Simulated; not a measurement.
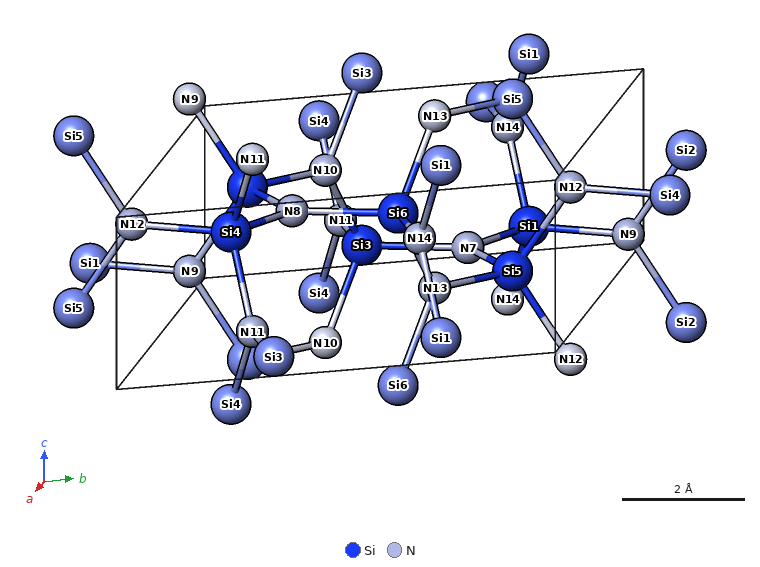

**Figure 1.** The input geometry (ball-and-stick view of the cell of the calculation, seen slightly off an axis; neighbours outside the cell are drawn fainter; atoms are numbered from 1 in the order of the input).

Field-gradient calculation, with input and output: Si3N4

Si3N4 (P6₃/m, 14 atoms in the cell), computed with DFT, PBE, plane-wave PAW, default files, scalar-relativistic, frozen cores, no spin polarisation.

The structure derives from an entry of the Crystallography Open Database. Figures and captions count atoms from 1; the log counts them from 0 in places.

**Input file**
```yaml
crystal:
  lattice:
    - [7.617, 0.0, 0.0]
    - [-3.8085, 6.5965155006, 0.0]
    - [0.0, 0.0, 2.9134]
  atoms:
    - { symbol: Si, position: [0.1784, 0.7749, 0.25] }
    - { symbol: Si, position: [0.4035, 0.1784, 0.75] }
    - { symbol: Si, position: [0.2251, 0.4035, 0.25] }
    - { symbol: Si, position: [0.8216, 0.2251, 0.75] }
    - { symbol: Si, position: [0.5965, 0.8216, 0.25] }
    - { symbol: Si, position: [0.7749, 0.5965, 0.75] }
    - { symbol: "N", position: [0.3333333333, 0.6666666667, 0.25] }
    - { symbol: "N", position: [0.6666666667, 0.3333333333, 0.75] }
    - { symbol: "N", position: [0.3359, 0.0328, 0.25] }
    - { symbol: "N", position: [0.3031, 0.3359, 0.75] }
    - { symbol: "N", position: [0.9672, 0.3031, 0.25] }
    - { symbol: "N", position: [0.6641, 0.9672, 0.75] }
    - { symbol: "N", position: [0.6969, 0.6641, 0.25] }
    - { symbol: "N", position: [0.0328, 0.6969, 0.75] }
kpoints:
  mp_grid: { grid: [4, 4, 9] }
scf:
  occupations: { method: fermi_dirac, width: 0.01 }
hamiltonian:
  xc: pbe
  pseudopotentials: { kind: paw, frozen_core: stored }
output:
  forces: true
  stress: true
  populations: true
  efg: { quadrupole_moments_barn: { "N": 0.02044 } }
  write_density: true
  write_potential: true
  elf: true
  volumetric_format: npy
```

Launch command:
```bash
dft run input.yaml --threads 2 --pin off --max-ram 4096MiB --backend cpu --events-out ev --progress --plain --runs-dir out
```

**What the program printed**
```
Engine: dft, aarch64-unknown-linux-gnu
Pseudopotentials: kind: paw
Pseudopotential: Si, paw, valence charge 4, recommended cutoff 420 eV (normal), Si.paw
Pseudopotential: N, paw, valence charge 5, recommended cutoff 420 eV (normal), N.paw
Functional definition: PBE
  parameter kappa = 0.804
  parameter beta = 0.06672455060314922
  exchange = pbe_x(kappa = kappa, mu = beta*pi^2/3)
  correlation = pbe_c(beta = beta)
Crystal: 14 atoms, lattice volume = 146.386 Å³
Basis set: ecut = 420 eV, 2859 PW (Γ), exchange–correlation on 108×108×40 points (8 copies of the dense FFT grid, shifted against one another)
Bands: 46, of which v1, the nominal top of the filled ones, is band 32 counted from 1 (31 counted from 0)
Symmetry: 12 space group operations
Space group: P63/m (ITA 176), of the structure as read, at distance tolerance 5.3e-5 Å
k-points: 20 of 144
Non-local potential: Si, projectors of the file, l = 0: 2, l = 1: 2, l = 2: 2
Non-local potential: N, projectors of the file, l = 0: 2, l = 1: 2, l = 2: 1
PAW form: soft (Blöchl's): semilocal exchange-correlation on the pseudo side does not see the compensation charge
PAW one-centre angular grid: Si, 110 points (default); XC on 64 Gauss nodes
PAW one-centre angular grid: N, 110 points (default); XC on 64 Gauss nodes
Initial density: superposition of atomic densities (neutral atoms: chi_scale 0, normalization atom), corrected by the library's trained network
Initial wavefunctions: pseudopotential atomic-orbital guess
Functional: x = pbe(κ = 0.804, μ = 0.2195149727645171), c = pbe(β = 0.06672455060314922)
SCF iter   1: F=—  HF=-6901.604595 eV  |F-HF|=—  |Δ(HF+E_count)|=         —  Δρ=1.58e-3  dr2=2.01e-3  ethr=1.77e-3  ⟨swp⟩=7.3  Hψ=4704  notcnv=0  defer=19
preconditioner: auto → Resta (q_TF=auto, 2.377 Å⁻¹)  ε∞=4.0  [insulator: Δε(μ)=4.133 eV  Ē_g=14.266 eV  σ=0.010 eV  W_gap=1.00  n_scr=32 (ndim 8)  ℏωp=24.6 eV  f_vac=0.034  D(μ)=0.00/eV (n_scr^D=0)  ε∞_Penn≈4.0]
SCF iter   2: F=—  HF=-6901.606371 eV  |F-HF|=—  |Δ(HF+E_count)|=   1.78e-3  Δρ=8.53e-4  dr2=4.81e-4  ethr=3.14e-6  ⟨swp⟩=3.0  Hψ=1924  notcnv=0  defer=161
SCF iter   3: F=—  HF=-6901.607168 eV  |F-HF|=—  |Δ(HF+E_count)|=   7.97e-4  Δρ=1.73e-4  dr2=2.58e-5  ethr=7.51e-7  ⟨swp⟩=2.0  Hψ=1462  notcnv=0  defer=161
SCF iter   4: F=—  HF=-6901.607001 eV  |F-HF|=—  |Δ(HF+E_count)|=   1.67e-4  Δρ=5.29e-5  dr2=2.83e-6  ethr=4.03e-8  ⟨swp⟩=2.0  Hψ=1268  notcnv=0  defer=161
SCF iter   5: F=—  HF=-6901.607003 eV  |F-HF|=—  |Δ(HF+E_count)|=   1.68e-6  Δρ=2.10e-5  dr2=5.22e-7  ethr=4.43e-9  ⟨swp⟩=2.0  Hψ=1297  notcnv=0  defer=161
SCF iter   6: F=-6901.607004 eV  HF=-6901.607004 eV  |F-HF|=6.60e-8  |Δ(HF+E_count)|=   4.41e-7  Δρ=5.48e-6  dr2=4.28e-8  ethr=1.56e-10  ⟨swp⟩=17.8  Hψ=7389  notcnv=0
SCF 1 converged in 6 iterations: F = -6901.607004 eV  dr2 = 4.28e-8
  greatest PAW one-centre occupation: 0.790 electrons in one spin orbital (limit 2), on the N atom at site 13 (counted from 0), in its partial waves of l = 0
```

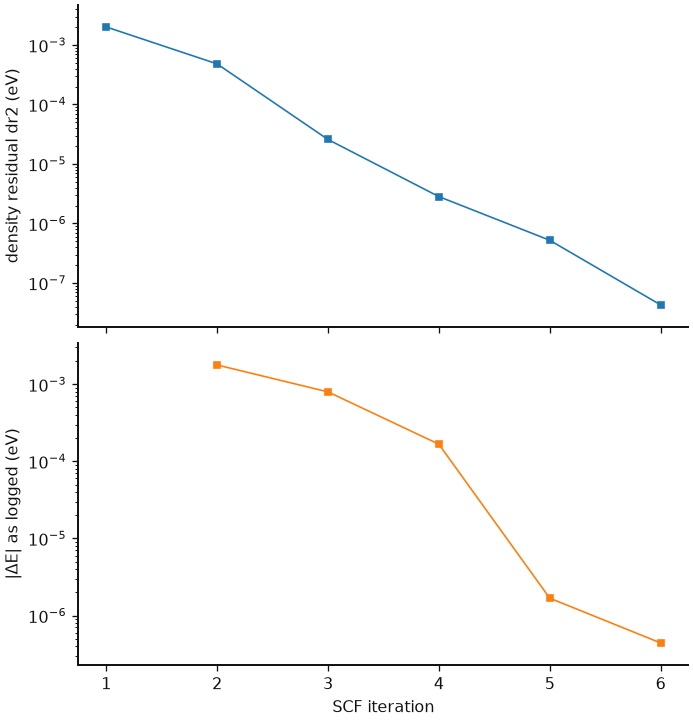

**Figure 2.** Convergence of the self-consistent field: density residual dr2 and size of the energy change against the SCF iteration. The residual falls at every step.

```
SCF converged after 6 iterations
Free energy (F): -6901.607004 eV
Harris-Foulkes:  -6901.607004 eV  (|F-HF|=6.60e-8)
Internal energy: -6901.607004 eV  (E = F + TS)
E sigma→0 (E₀):  -6901.607004 eV
Fermi energy:    10.428159 eV
--- Per-component energies (eV) ---
  E_band       = 61.961718
  E_kinetic    = 1352.791111
  E_local      = -2172.715225  (includes V_loc(G=0)·N_el)
  E_nonlocal   = 509.989102
  E_hartree    = 729.340282
  E_xc         = -827.351373
  E_vxc        = -912.558274  (∫ρ·V_xc dr)
  E_paw        = -4100.593139  (= ΣΔE_a)
  E_vpaw       = -174.219776  (= ΣTr[D̂ρ^β])
  E_aug_tail   = 0.000830  (compensation charges beyond the density's cutoff)
  E_ewald      = -2393.068592
  E_smearing   = -0.000000  (= −TS)
  E_closure    = 0.000000  (closes the sum)
  Σ components = -6901.607004   (vs F -6901.607004, Δ=0.00e0)
--- Forces (eV/Å), atoms counted from 1 ---
  atom   1  Si     0.63543511    -0.98280615     0.00000000
  atom   2  Si     1.16885265     0.05889987     0.00000000
  atom   3  Si     0.53341754     1.04170602     0.00000000
  atom   4  Si    -0.63543511     0.98280615     0.00000000
  atom   5  Si    -1.16885265    -0.05889987     0.00000000
  atom   6  Si    -0.53341754    -1.04170602     0.00000000
  atom   7  N      0.00000000     0.00000000     0.00000000
  atom   8  N     -0.00000000    -0.00000000     0.00000000
  atom   9  N     -0.64284811     0.33199008     0.00000000
  atom  10  N     -0.60893589    -0.39072775     0.00000000
  atom  11  N      0.03391221    -0.72271783     0.00000000
  atom  12  N      0.64284811    -0.33199008     0.00000000
  atom  13  N      0.60893589     0.39072775     0.00000000
  atom  14  N     -0.03391221     0.72271783     0.00000000
  max |Σ_I F_I| component: 9.85e-16 eV/Å
--- Stress (GPa, compression-positive) ---
        4.765699      -0.000001       0.000000
        0.000001       4.765699       0.000000
        0.000000       0.000000       3.726690
  P = ⅓ Tr σ = 4.4194 GPa (44.194 kbar)
--- PAW observables at the nuclei: V_zz in 10²¹ V/m², potentials from the cell's mean, atoms counted from 1 ---
  atom   1  Si V_zz =    -0.602027   η = 0.3020   by run symmetry: allowed
            electrostatic potential = -1359.824718 V   contact ρ = none
  atom   2  Si V_zz =    -0.602027   η = 0.3020   by run symmetry: allowed
            electrostatic potential = -1359.824718 V   contact ρ = none
  atom   3  Si V_zz =    -0.602027   η = 0.3020   by run symmetry: allowed
            electrostatic potential = -1359.824718 V   contact ρ = none
  atom   4  Si V_zz =    -0.602027   η = 0.3020   by run symmetry: allowed
            electrostatic potential = -1359.824718 V   contact ρ = none
  atom   5  Si V_zz =    -0.602027   η = 0.3020   by run symmetry: allowed
            electrostatic potential = -1359.824718 V   contact ρ = none
  atom   6  Si V_zz =    -0.602027   η = 0.3020   by run symmetry: allowed
            electrostatic potential = -1359.824718 V   contact ρ = none
  atom   7  N  V_zz =    -5.370982   η = 0.0000   by run symmetry: allowed   C_q = -2.6545 MHz
            electrostatic potential = -516.569791 V   contact ρ = none
  atom   8  N  V_zz =    -5.370982   η = 0.0000   by run symmetry: allowed   C_q = -2.6545 MHz
            electrostatic potential = -516.569791 V   contact ρ = none
  atom   9  N  V_zz =    -5.074844   η = 0.0949   by run symmetry: allowed   C_q = -2.5082 MHz
            electrostatic potential = -515.925491 V   contact ρ = none
  atom  10  N  V_zz =    -5.074844   η = 0.0949   by run symmetry: allowed   C_q = -2.5082 MHz
            electrostatic potential = -515.925491 V   contact ρ = none
  atom  11  N  V_zz =    -5.074844   η = 0.0949   by run symmetry: allowed   C_q = -2.5082 MHz
            electrostatic potential = -515.925491 V   contact ρ = none
  atom  12  N  V_zz =    -5.074844   η = 0.0949   by run symmetry: allowed   C_q = -2.5082 MHz
            electrostatic potential = -515.925491 V   contact ρ = none
  atom  13  N  V_zz =    -5.074844   η = 0.0949   by run symmetry: allowed   C_q = -2.5082 MHz
            electrostatic potential = -515.925491 V   contact ρ = none
  atom  14  N  V_zz =    -5.074844   η = 0.0949   by run symmetry: allowed   C_q = -2.5082 MHz
            electrostatic potential = -515.925491 V   contact ρ = none
--- Band table (eV; the first three rows and the last of 20) ---
  k-point 0: bands = ["-9.9520", "-8.5723", "-8.5723", "-7.8190", "-7.8190", "-7.6293", "-6.2334", "-6.2308", "0.1209", "0.1209", "0.2256", "0.9817", "0.9817", "2.5818", "2.5818", "3.2464", "3.6456", "4.2139", "4.2139", "4.3230", "4.3230", "4.7096", "4.8595", "4.8595", "5.4000", "6.6709", "6.6709", "6.9852", "6.9852", "7.7633", "8.0681", "8.3526", "12.4964", "12.7626", "13.0787", "13.0787", "13.3410", "13.3410", "14.1337", "15.8997", "16.1971", "16.1971", "16.7535", "17.9228", "17.9228", "17.9306"]
  k-point 1: bands = ["-9.8032", "-8.4403", "-8.4403", "-7.7057", "-7.7057", "-7.5195", "-6.2174", "-6.1739", "0.1476", "0.1476", "0.3188", "1.0017", "1.0017", "2.6107", "2.6107", "3.0211", "3.2616", "3.7787", "3.7787", "3.8434", "3.8434", "4.5659", "4.8046", "4.8046", "4.8938", "6.6367", "6.6367", "6.9963", "6.9963", "7.3808", "7.7035", "8.3288", "13.2371", "13.4093", "13.8044", "13.8044", "13.8572", "13.8572", "14.3922", "15.9589", "15.9589", "15.9597", "17.1456", "17.4599", "17.4599", "17.4751"]
  k-point 2: bands = ["-9.3697", "-8.0659", "-8.0659", "-7.3977", "-7.3977", "-7.2167", "-6.2248", "-6.0357", "0.0435", "0.0435", "0.5731", "0.8376", "0.8376", "1.8135", "2.4555", "2.4555", "2.9196", "2.9461", "2.9461", "3.3821", "3.3821", "3.8565", "4.4435", "4.7929", "4.7929", "6.4776", "6.5349", "6.5349", "6.9253", "6.9253", "7.0575", "8.2457", "14.1499", "14.1499", "14.1731", "15.0152", "15.1091", "15.1091", "15.2119", "15.7177", "15.7177", "16.0318", "16.1725", "16.1725", "16.6764", "17.0529"]
  k-point 19: bands = ["-7.6381", "-7.3897", "-7.2258", "-6.9263", "-6.8211", "-6.7039", "-6.0983", "-6.0214", "-0.9181", "-0.8004", "-0.4992", "-0.1697", "0.0944", "0.4185", "1.2684", "1.9011", "2.1485", "2.3937", "3.1546", "3.3208", "3.7322", "3.8308", "3.9619", "4.3176", "5.5177", "5.6250", "6.2466", "6.3070", "6.6604", "6.7767", "7.0855", "7.3025", "13.0986", "13.2892", "13.8020", "14.0068", "14.4258", "14.5913", "14.6452", "14.9155", "15.1395", "15.3400", "15.8158", "15.9162", "17.1151", "17.3034"]
--- Löwdin populations: 14 sites ---
  site symbol       q [e]
     0     Si      2.5566
     1     Si      2.5566
     2     Si      2.5566
     3     Si      2.5566
     4     Si      2.5566
     5     Si      2.5566
     6      N      5.9746
     7      N      5.9746
     8      N      5.9672
     9      N      5.9672
    10      N      5.9672
    11      N      5.9672
    12      N      5.9672
    13      N      5.9672
  spilling = 0.014184 (of n_electrons = 64.000000)
```

**File populations.tsv**
```
# site	symbol	l	j	q
# orbitals = lowdin
# n_electrons = 64.000000
# spilling = 0.014184
0	Si	0_3S	-	0.800735
0	Si	1_3P	-	1.755879
1	Si	0_3S	-	0.800735
1	Si	1_3P	-	1.755879
2	Si	0_3S	-	0.800735
2	Si	1_3P	-	1.755879
3	Si	0_3S	-	0.800735
3	Si	1_3P	-	1.755879
4	Si	0_3S	-	0.800735
4	Si	1_3P	-	1.755879
5	Si	0_3S	-	0.800735
5	Si	1_3P	-	1.755879
6	N	0_2S	-	1.383732
6	N	1_2P	-	4.590899
7	N	0_2S	-	1.383732
7	N	1_2P	-	4.590899
8	N	0_2S	-	1.368927
8	N	1_2P	-	4.598285
9	N	0_2S	-	1.368927
9	N	1_2P	-	4.598285
10	N	0_2S	-	1.368927
10	N	1_2P	-	4.598285
11	N	0_2S	-	1.368927
11	N	1_2P	-	4.598285
12	N	0_2S	-	1.368927
12	N	1_2P	-	4.598285
13	N	0_2S	-	1.368927
13	N	1_2P	-	4.598285
```

**File rho_z.tsv**
```
# z_ang	rho[e/angstrom^3]
# format = dft-planar-average/11
# lattice	7.617000000	0.000000000	0.000000000
# lattice	-3.808500000	6.596515501	0.000000000
# lattice	0.000000000	0.000000000	2.913400000
# sites	14
# site	14	-1.592333850	5.111639861	0.728350000
# site	14	2.394023100	1.176818365	2.185050000
# site	14	0.177856950	2.661694004	0.728350000
# site	14	5.400833850	1.484875639	2.185050000
# site	14	1.414476900	5.419697135	0.728350000
# site	14	3.630643050	3.934821496	2.185050000
# site	7	-0.000000000	4.397677000	0.728350000
# site	7	3.808500000	2.198838500	2.185050000
# site	7	2.433631500	0.216365708	0.728350000
# site	7	1.029437550	2.215769557	2.185050000
# site	7	6.212806050	1.999403848	0.728350000
# site	7	1.374868500	6.380149792	2.185050000
# site	7	2.779062450	4.380745944	0.728350000
# site	7	-2.404306050	4.597111652	2.185050000
0.000000	3.458785e-1
0.145670	3.623072e-1
0.291340	4.086844e-1
0.437010	4.674129e-1
0.582680	5.113793e-1
0.728350	5.265657e-1
0.874020	5.113793e-1
1.019690	4.674129e-1
1.165360	4.086844e-1
1.311030	3.623072e-1
1.456700	3.458785e-1
1.602370	3.623072e-1
1.748040	4.086844e-1
1.893710	4.674129e-1
2.039380	5.113793e-1
2.185050	5.265657e-1
2.330720	5.113793e-1
2.476390	4.674129e-1
2.622060	4.086844e-1
2.767730	3.623072e-1
```

**File v_z.tsv**
```
# z_ang	v_es[eV]	v_tot[eV]
# format = dft-planar-average/11
# xc	pbe
# density_cutoff_ev	1680
# datasets	Si=:simpson_from_first_knot:soft	N=:simpson_from_first_knot:soft
# lattice	7.617000000	0.000000000	0.000000000
# lattice	-3.808500000	6.596515501	0.000000000
# lattice	0.000000000	0.000000000	2.913400000
# sites	14
# site	14	-1.592333850	5.111639861	0.728350000
# site	14	2.394023100	1.176818365	2.185050000
# site	14	0.177856950	2.661694004	0.728350000
# site	14	5.400833850	1.484875639	2.185050000
# site	14	1.414476900	5.419697135	0.728350000
# site	14	3.630643050	3.934821496	2.185050000
# site	7	-0.000000000	4.397677000	0.728350000
# site	7	3.808500000	2.198838500	2.185050000
# site	7	2.433631500	0.216365708	0.728350000
# site	7	1.029437550	2.215769557	2.185050000
# site	7	6.212806050	1.999403848	0.728350000
# site	7	1.374868500	6.380149792	2.185050000
# site	7	2.779062450	4.380745944	0.728350000
# site	7	-2.404306050	4.597111652	2.185050000
0.000000	5.993700e0	-4.390011e0
0.145670	5.060579e0	-5.387691e0
0.291340	2.970852e0	-7.690178e0
0.437010	7.033171e-1	-1.014221e1
0.582680	-1.014633e0	-1.199611e1
0.728350	-1.642187e0	-1.272333e1
0.874020	-1.014633e0	-1.199611e1
1.019690	7.033171e-1	-1.014221e1
1.165360	2.970852e0	-7.690178e0
1.311030	5.060579e0	-5.387691e0
1.456700	5.993700e0	-4.390011e0
1.602370	5.060579e0	-5.387691e0
1.748040	2.970852e0	-7.690178e0
1.893710	7.033171e-1	-1.014221e1
2.039380	-1.014633e0	-1.199611e1
2.185050	-1.642187e0	-1.272333e1
2.330720	-1.014633e0	-1.199611e1
2.476390	7.033171e-1	-1.014221e1
2.622060	2.970852e0	-7.690178e0
2.767730	5.060579e0	-5.387691e0
```

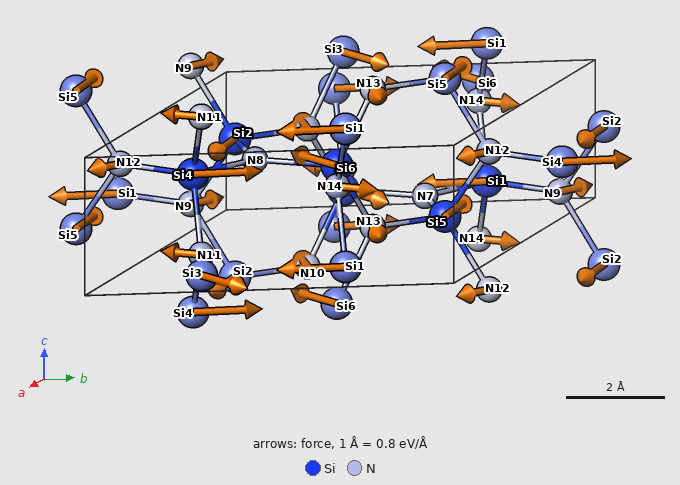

**Figure 3.** Forces on the atoms as orange arrows (ball-and-stick view of the cell of the calculation, seen slightly off an axis; neighbours outside the cell are drawn fainter; atoms are numbered from 1 in the order of the input). The largest act on all 6 Si atoms (1.17 eV/Å); N9, N10, N11, N12, N13, N14 (0.72 eV/Å). The geometry is not a stationary point of this energy.

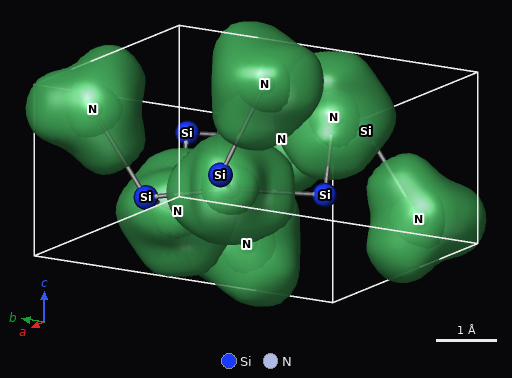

**Figure 4.** Isosurface of the electron localisation function at 0.7 (green), seen at an oblique angle. Only the valence region is drawn (cores and ρ < 0.01 e/Å³ removed). Sticks mark near contacts. The outline is the cell set on symmetry axes. Values along the shortest contacts: Si–N (1.72 Å): the ELF peaks at about 0.90 between the atoms, which marks a polar covalent bond. Core electrons are frozen (PAW), so the fields are smoothed inside the atomic spheres.

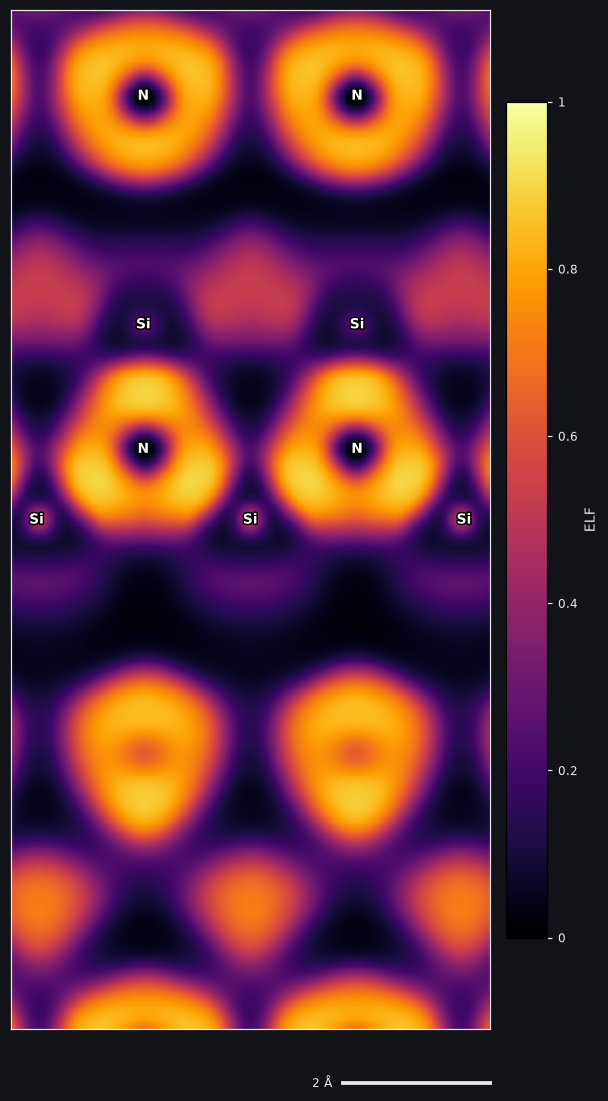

**Figure 5.** Electron localisation function on the (110) plane of the conventional cell.

**Key numbers**

| quantity | value |
| --- | --- |
| outcome | converged |
| space group (tolerance 0.01 Å) | P6₃/m (176) |
| electrons treated | 64 |
| free energy | −6901.6070 eV |
| Fermi energy | 10.428 eV |
| gap on the k-point mesh | 4.14 eV |
| pressure | 4.42 GPa |
| field gradient V_zz (10²¹ V/m²) | Si −0.60, Si −0.60, Si −0.60, Si −0.60, Si −0.60, Si −0.60, N −5.37, N −5.37 (the first 8 of 14 sites) |
| largest force (length of the vector), held atoms and coordinates included | 1.170 eV/Å |
| hardware | 2 threads of Arm Neoverse N1, 54 GiB of memory available, shared host |
| wall time | 14 s (CPU time 26 s) |
| peak memory | 0.46 GiB |
